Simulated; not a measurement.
# GaHF (doublet): PBE, r2SCAN, PBE0, B3LYP, BHLYP over vertical spin and charge gaps and displaced geometries, cc-pVDZ

Aim: run GaHF (doublet) with these functionals over vertical spin and charge gaps and displaced geometries, and hold them against the top wave-function level at the same points.

Computed with an electronic-structure code, Gaussian basis. Level: cc-pVDZ, all electrons in the functionals.

The runs, in order: PBE, r2SCAN, PBE0, B3LYP, BHLYP, at charge 0, doublet; charge 0, quartet; charge 1, singlet; charge 1, triplet; displaced geometry v1; displaced geometry v2 (not every functional at every point).

34 further runs of the same task are left out: 15 for a known fault of the program, 8 that didn't finish, 11 set aside as unsound or not needed. Runs told in other sessions of the task aren't counted.

### Step 1. The geometry

The geometry is a PBE0/def2-TZVP stationary point (not a proven minimum). No spin-orbit coupling is included. The filled d shell of Ga may be among the frozen orbitals whatever the setting's name suggests.

3 atoms, charge 0, spin multiplicity 2.

Atoms are counted from 1 here; the program's logs count them from 0.

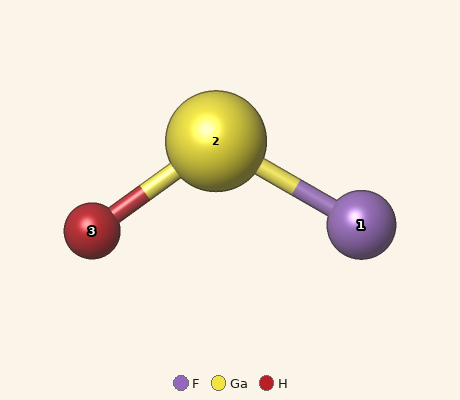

The structure; fluorine purple, gallium yellow, hydrogen red; atoms are numbered from 1 in the order of the file.

No dispersion term is added. B3LYP takes the VWN-RPA correlation.

The geometry shown and the zero of energy belong to the point charge 0, doublet. The yardstick, UCCSDT(Q), and other wave-function levels (R restricted, U unrestricted, valence and pair active spaces) come from earlier runs.

### Step 2. PBE, charge 0, doublet

File in.yaml:

```yaml
crystal:
  periodic: [false, false, false]
  atoms:
    - {symbol: F, position_ang: [0.000000, 0.084867, 1.398020]}
    - {symbol: Ga, position_ang: [0.000000, -0.042993, -0.364625]}
    - {symbol: H, position_ang: [0.000000, 1.374322, -1.128426]}
basis:
  gaussian: {orbitals: cc-pVDZ}
magnetization: {spin_polarized: true, initial_magnetization: 1}
hamiltonian: {xc: {name: PBE}}
output: {orbitals: {seedname: orbitals}}
```

Command:

```sh
$ dft run in.yaml --threads 1 --pin off --events-out ev --progress --plain --max-ram 2393MiB
```

Output (excerpt; [...] marks lines left out):

```text
Functional definition: PBE
  name "PBE"
  cite "Perdew, Burke & Ernzerhof, Phys. Rev. Lett. 77, 3865 (1996) doi:10.1103/PhysRevLett.77.3865"
  parent pbe
[...]
572 factors; their error is unknown
[...]
mean field -55099.55459761 eV, -2024.8712836425 hartree, gradient 8.3e-5 eV, S^2 0.753010; 0 other end points of the search recorded, 0 dependent functions left out
reference -55099.55463107 eV, -2024.8712848724 hartree; 21, 20 occupied and 25, 26 virtual orbitals, 572 factors
Total energy: -55099.55463107 eV, -2024.8712848724 hartree
```

Run time: 1.1 s. Hardware: 1 thread of Arm Neoverse V1, shared host.

From the report: ⟨S²⟩ of the determinant 0.753 (pure doublet: 0.75).

### Step 3. PBE, charge 0, quartet

Changes to in.yaml since step 2:

```diff
@@ -8,3 +8,3 @@
   gaussian: {orbitals: cc-pVDZ}
-magnetization: {spin_polarized: true, initial_magnetization: 1}
+magnetization: {spin_polarized: true, initial_magnetization: 3}
 hamiltonian: {xc: {name: PBE}}
```

The command is unchanged.

Output (excerpt; [...] marks lines left out):

```text
Functional definition: PBE
  name "PBE"
  cite "Perdew, Burke & Ernzerhof, Phys. Rev. Lett. 77, 3865 (1996) doi:10.1103/PhysRevLett.77.3865"
  parent pbe
[...]
572 factors; their error is unknown
[...]
mean field -55093.79492849 eV, -2024.6596197066 hartree, gradient 7.5e-6 eV, S^2 3.754051; 8 other end points of the search recorded, 0 dependent functions left out
reference -55093.79496406 eV, -2024.6596210137 hartree; 22, 19 occupied and 24, 27 virtual orbitals, 572 factors
Total energy: -55093.79496406 eV, -2024.6596210137 hartree
```

Wall time 4.8 s (1 thread of Arm Neoverse V1, shared host).

From the report: ⟨S²⟩ of the determinant 3.754 (pure quartet: 3.75).

From charge 0, doublet: +5.760 eV.

### Step 4. PBE, charge 1, singlet

Changes to in.yaml since step 3:

```diff
@@ -8,3 +8,3 @@
   gaussian: {orbitals: cc-pVDZ}
-magnetization: {spin_polarized: true, initial_magnetization: 3}
+total_charge: 1
 hamiltonian: {xc: {name: PBE}}
```

The command is unchanged.

Output (excerpt; [...] marks lines left out):

```text
Functional definition: PBE
  name "PBE"
  cite "Perdew, Burke & Ernzerhof, Phys. Rev. Lett. 77, 3865 (1996) doi:10.1103/PhysRevLett.77.3865"
  parent pbe
[...]
572 factors; their error is unknown
[...]
mean field -55090.74796391 eV, -2024.5476458234 hartree, gradient 1.7e-5 eV, S^2 0.000000; 0 other end points of the search recorded, 0 dependent functions left out
reference -55090.74799810 eV, -2024.5476470801 hartree; 20, 20 occupied and 26, 26 virtual orbitals, 572 factors
Total energy: -55090.74799810 eV, -2024.5476470801 hartree
```

Wall time 0.6 s (1 thread of Arm Neoverse V1, shared host).

From charge 0, doublet: +8.807 eV.

### Step 5. PBE, charge 1, triplet

Changes to in.yaml since step 4:

```diff
@@ -9,2 +9,3 @@
 total_charge: 1
+magnetization: {spin_polarized: true, initial_magnetization: 2}
 hamiltonian: {xc: {name: PBE}}
```

Launched as before.

Output (excerpt; [...] marks lines left out):

```text
Functional definition: PBE
  name "PBE"
  cite "Perdew, Burke & Ernzerhof, Phys. Rev. Lett. 77, 3865 (1996) doi:10.1103/PhysRevLett.77.3865"
  parent pbe
[...]
572 factors; their error is unknown
[...]
mean field -55087.42693216 eV, -2024.4256001576 hartree, gradient 1.9e-5 eV, S^2 2.006471; 6 other end points of the search recorded, 0 dependent functions left out
reference -55087.42696535 eV, -2024.4256013776 hartree; 21, 19 occupied and 25, 27 virtual orbitals, 572 factors
Total energy: -55087.42696535 eV, -2024.4256013776 hartree
```

It took 3.3 s on 1 thread of Arm Neoverse V1, shared host.

From the report: ⟨S²⟩ of the determinant 2.006 (pure triplet: 2.00).

From charge 0, doublet: +12.128 eV.

### Step 6. PBE, displaced geometry v1

File in.yaml:

```yaml
crystal:
  periodic: [false, false, false]
  atoms:
    - {symbol: F, position_ang: [0.000118, 0.096926, 1.407290]}
    - {symbol: Ga, position_ang: [-0.000715, -0.047077, -0.366508]}
    - {symbol: H, position_ang: [0.047249, 1.429548, -1.172922]}
basis:
  gaussian: {orbitals: cc-pVDZ}
magnetization: {spin_polarized: true, initial_magnetization: 1}
hamiltonian: {xc: {name: PBE}}
output: {orbitals: {seedname: orbitals}}
```

Launched as before.

Output (excerpt; [...] marks lines left out):

```text
Functional definition: PBE
  name "PBE"
  cite "Perdew, Burke & Ernzerhof, Phys. Rev. Lett. 77, 3865 (1996) doi:10.1103/PhysRevLett.77.3865"
  parent pbe
[...]
572 factors; their error is unknown
[...]
mean field -55099.55879844 eV, -2024.8714380204 hartree, gradient 1.8e-5 eV, S^2 0.753785; 0 other end points of the search recorded, 0 dependent functions left out
reference -55099.55883172 eV, -2024.8714392433 hartree; 21, 20 occupied and 25, 26 virtual orbitals, 572 factors
Total energy: -55099.55883172 eV, -2024.8714392433 hartree
```

Run time: 1.1 s. Hardware: 1 thread of Arm Neoverse V1, shared host.

From the report: ⟨S²⟩ of the determinant 0.754 (pure doublet: 0.75).

From charge 0, doublet: -0.004 eV.

### Step 7. PBE, displaced geometry v2

File in.yaml:

```yaml
crystal:
  periodic: [false, false, false]
  atoms:
    - {symbol: F, position_ang: [0.129105, 0.078631, 1.388973]}
    - {symbol: Ga, position_ang: [-0.035770, -0.040855, -0.362079]}
    - {symbol: H, position_ang: [0.040851, 1.344036, -1.134060]}
basis:
  gaussian: {orbitals: cc-pVDZ}
magnetization: {spin_polarized: true, initial_magnetization: 1}
hamiltonian: {xc: {name: PBE}}
output: {orbitals: {seedname: orbitals}}
```

Launched as before.

Output (excerpt; [...] marks lines left out):

```text
Functional definition: PBE
  name "PBE"
  cite "Perdew, Burke & Ernzerhof, Phys. Rev. Lett. 77, 3865 (1996) doi:10.1103/PhysRevLett.77.3865"
  parent pbe
[...]
572 factors; their error is unknown
[...]
mean field -55099.54112653 eV, -2024.8707885898 hartree, gradient 1.2e-5 eV, S^2 0.752805; 0 other end points of the search recorded, 0 dependent functions left out
reference -55099.54116006 eV, -2024.8707898219 hartree; 21, 20 occupied and 25, 26 virtual orbitals, 572 factors
Total energy: -55099.54116006 eV, -2024.8707898219 hartree
```

It took 1.1 s on 1 thread of Arm Neoverse V1, shared host.

From the report: ⟨S²⟩ of the determinant 0.753 (pure doublet: 0.75).

From charge 0, doublet: +0.013 eV.

### Step 8. r2SCAN, charge 0, doublet

File in.yaml:

```yaml
crystal:
  periodic: [false, false, false]
  atoms:
    - {symbol: F, position_ang: [0.000000, 0.084867, 1.398020]}
    - {symbol: Ga, position_ang: [0.000000, -0.042993, -0.364625]}
    - {symbol: H, position_ang: [0.000000, 1.374322, -1.128426]}
basis:
  gaussian: {orbitals: cc-pVDZ}
magnetization: {spin_polarized: true, initial_magnetization: 1}
hamiltonian: {xc: {name: r2SCAN}}
output: {forces: true}
```

Same command.

Output:

```text
Functional definition: r2SCAN
  name "r2SCAN"
  cite "Furness, Kaplan, Ning, Perdew & Sun, J. Phys. Chem. Lett. 11, 8208 (2020) doi:10.1021/acs.jpclett.0c02405"
  cite "Furness, Kaplan, Ning, Perdew & Sun, J. Phys. Chem. Lett. 11, 9248 (2020) doi:10.1021/acs.jpclett.0c03077"
  parent r2scan
  parameter k0 = 0.174
  parameter k1 = 0.065
  parameter a1 = 4.9479
  exchange = r2scan_x(k0 = k0, k1 = k1, a1 = a1)
  correlation = r2scan_c
572 factors; their error is unknown
mean field evaluation 1: about -55106.1603 eV, gradient 2.6e1 eV
mean field evaluation 2: about -55066.2261 eV, gradient 1.1e2 eV
mean field evaluation 4: about -55108.6397 eV, gradient 3.2e0 eV
mean field evaluation 8: about -55108.6897 eV, gradient 4.7e-2 eV
mean field evaluation 16: about -55108.6897 eV, gradient 2.3e-5 eV
mean field -55108.68967077 eV, -2025.2069913894 hartree, gradient 2.3e-5 eV, S^2 0.757194; 0 other end points of the search recorded, 0 dependent functions left out
the calculation of the forces begins
reference -55108.68968428 eV, -2025.2069918857 hartree; 21, 20 occupied and 25, 26 virtual orbitals, 572 factors
Total energy: -55108.68968428 eV, -2025.2069918857 hartree
Atom 0 at     0.000000     0.084867     1.398020 Å, force     0.000000     0.041536     0.304004 eV/Å
Atom 1 at     0.000000    -0.042993    -0.364625 Å, force    -0.000000    -0.079152    -0.307965 eV/Å
Atom 2 at     0.000000     1.374322    -1.128426 Å, force     0.000000     0.037615     0.003961 eV/Å
Dipole moment:    -0.000000    -0.060634    -0.413800 e Å
```

It took 3.1 s on 1 thread of Arm Neoverse V1, shared host.

From the report: ⟨S²⟩ of the determinant 0.757 (pure doublet: 0.75).

### Step 9. r2SCAN, charge 0, quartet

Changes to in.yaml since step 8:

```diff
@@ -8,3 +8,3 @@
   gaussian: {orbitals: cc-pVDZ}
-magnetization: {spin_polarized: true, initial_magnetization: 1}
+magnetization: {spin_polarized: true, initial_magnetization: 3}
 hamiltonian: {xc: {name: r2SCAN}}
```

Same command.

Output:

```text
Functional definition: r2SCAN
  name "r2SCAN"
  cite "Furness, Kaplan, Ning, Perdew & Sun, J. Phys. Chem. Lett. 11, 8208 (2020) doi:10.1021/acs.jpclett.0c02405"
  cite "Furness, Kaplan, Ning, Perdew & Sun, J. Phys. Chem. Lett. 11, 9248 (2020) doi:10.1021/acs.jpclett.0c03077"
  parent r2scan
  parameter k0 = 0.174
  parameter k1 = 0.065
  parameter a1 = 4.9479
  exchange = r2scan_x(k0 = k0, k1 = k1, a1 = a1)
  correlation = r2scan_c
572 factors; their error is unknown
mean field evaluation 1: about -55102.2928 eV, gradient 1.4e1 eV
mean field evaluation 2: about -55096.2150 eV, gradient 3.8e1 eV
mean field evaluation 4: about -55102.9253 eV, gradient 4.3e0 eV
mean field evaluation 8: about -55103.0213 eV, gradient 4.0e-2 eV
mean field evaluation 16: about -55103.0051 eV, gradient 3.1e-5 eV
mean field evaluation 32: about -55103.0051 eV, gradient 1.5e-4 eV
mean field -55103.00508881 eV, -2024.9980868555 hartree, gradient 3.1e-5 eV, S^2 3.758283; 5 other end points of the search recorded, 0 dependent functions left out
the calculation of the forces begins
reference -55103.00510364 eV, -2024.9980874004 hartree; 22, 19 occupied and 24, 27 virtual orbitals, 572 factors
Total energy: -55103.00510364 eV, -2024.9980874004 hartree
Atom 0 at     0.000000     0.084867     1.398020 Å, force     0.000000     0.777886     1.453830 eV/Å
Atom 1 at     0.000000    -0.042993    -0.364625 Å, force    -0.000000    -3.101648    -1.037801 eV/Å
Atom 2 at     0.000000     1.374322    -1.128426 Å, force     0.000000     2.323763    -0.416028 eV/Å
Dipole moment:    -0.000000     0.245864    -0.339165 e Å
```

Run time: 10 s. Hardware: 1 thread of Arm Neoverse V1, shared host.

From the report: ⟨S²⟩ of the determinant 3.758 (pure quartet: 3.75).

From charge 0, doublet: +5.685 eV.

### Step 10. r2SCAN, charge 1, singlet

Changes to in.yaml since step 9:

```diff
@@ -8,3 +8,3 @@
   gaussian: {orbitals: cc-pVDZ}
-magnetization: {spin_polarized: true, initial_magnetization: 3}
+total_charge: 1
 hamiltonian: {xc: {name: r2SCAN}}
```

Launched as before.

Output (excerpt; [...] marks lines left out):

```text
Functional definition: r2SCAN
  name "r2SCAN"
  cite "Furness, Kaplan, Ning, Perdew & Sun, J. Phys. Chem. Lett. 11, 8208 (2020) doi:10.1021/acs.jpclett.0c02405"
  cite "Furness, Kaplan, Ning, Perdew & Sun, J. Phys. Chem. Lett. 11, 9248 (2020) doi:10.1021/acs.jpclett.0c03077"
  parent r2scan
[...]
572 factors; their error is unknown
[...]
reference -55099.61520856 eV, -2024.8735110539 hartree; 20, 20 occupied and 26, 26 virtual orbitals, 572 factors
Total energy: -55099.61520856 eV, -2024.8735110539 hartree
Atom 0 at     0.000000     0.084867     1.398020 Å, force     0.000000    -0.917835    -1.232688 eV/Å
Atom 1 at     0.000000    -0.042993    -0.364625 Å, force    -0.000000     1.968038     1.696988 eV/Å
Atom 2 at     0.000000     1.374322    -1.128426 Å, force     0.000000    -1.050203    -0.464300 eV/Å
Dipole moment:    -0.000000    -0.167673    -0.894550 e Å
```

Run time: 1.8 s. Hardware: 1 thread of Arm Neoverse V1, shared host.

From charge 0, doublet: +9.074 eV.

### Step 11. r2SCAN, charge 1, triplet

Changes to in.yaml since step 10:

```diff
@@ -9,3 +9,3 @@
 total_charge: 1
+magnetization: {spin_polarized: true, initial_magnetization: 2}
 hamiltonian: {xc: {name: r2SCAN}}
-output: {forces: true}
```

The command is unchanged.

Output (excerpt; [...] marks lines left out):

```text
Functional definition: r2SCAN
  name "r2SCAN"
  cite "Furness, Kaplan, Ning, Perdew & Sun, J. Phys. Chem. Lett. 11, 8208 (2020) doi:10.1021/acs.jpclett.0c02405"
  cite "Furness, Kaplan, Ning, Perdew & Sun, J. Phys. Chem. Lett. 11, 9248 (2020) doi:10.1021/acs.jpclett.0c03077"
  parent r2scan
[...]
572 factors; their error is unknown
[...]
mean field -55096.45529075 eV, -2024.7573862163 hartree, gradient 1.0e-5 eV, S^2 2.014604; 7 other end points of the search recorded, 0 dependent functions left out
reference -55096.45530432 eV, -2024.7573867151 hartree; 21, 19 occupied and 25, 27 virtual orbitals, 572 factors
Total energy: -55096.45530432 eV, -2024.7573867151 hartree
```

Run time: 11 s. Hardware: 1 thread of Arm Neoverse V1, shared host.

From the report: ⟨S²⟩ of the determinant 2.015 (pure triplet: 2.00).

From charge 0, doublet: +12.234 eV.

### Step 12. r2SCAN, displaced geometry v1

File in.yaml:

```yaml
crystal:
  periodic: [false, false, false]
  atoms:
    - {symbol: F, position_ang: [0.000118, 0.096926, 1.407290]}
    - {symbol: Ga, position_ang: [-0.000715, -0.047077, -0.366508]}
    - {symbol: H, position_ang: [0.047249, 1.429548, -1.172922]}
basis:
  gaussian: {orbitals: cc-pVDZ}
magnetization: {spin_polarized: true, initial_magnetization: 1}
hamiltonian: {xc: {name: r2SCAN}}
```

Same command.

Output (excerpt; [...] marks lines left out):

```text
Functional definition: r2SCAN
  name "r2SCAN"
  cite "Furness, Kaplan, Ning, Perdew & Sun, J. Phys. Chem. Lett. 11, 8208 (2020) doi:10.1021/acs.jpclett.0c02405"
  cite "Furness, Kaplan, Ning, Perdew & Sun, J. Phys. Chem. Lett. 11, 9248 (2020) doi:10.1021/acs.jpclett.0c03077"
  parent r2scan
[...]
572 factors; their error is unknown
[...]
mean field -55108.66926934 eV, -2025.2062416507 hartree, gradient 3.1e-5 eV, S^2 0.759341; 0 other end points of the search recorded, 0 dependent functions left out
reference -55108.66928273 eV, -2025.2062421427 hartree; 21, 20 occupied and 25, 26 virtual orbitals, 572 factors
Total energy: -55108.66928273 eV, -2025.2062421427 hartree
```

Run time: 3 s. Hardware: 1 thread of Arm Neoverse V1, shared host.

From the report: ⟨S²⟩ of the determinant 0.759 (pure doublet: 0.75).

From charge 0, doublet: +0.020 eV.

(Part 1 of 3 ends here.)
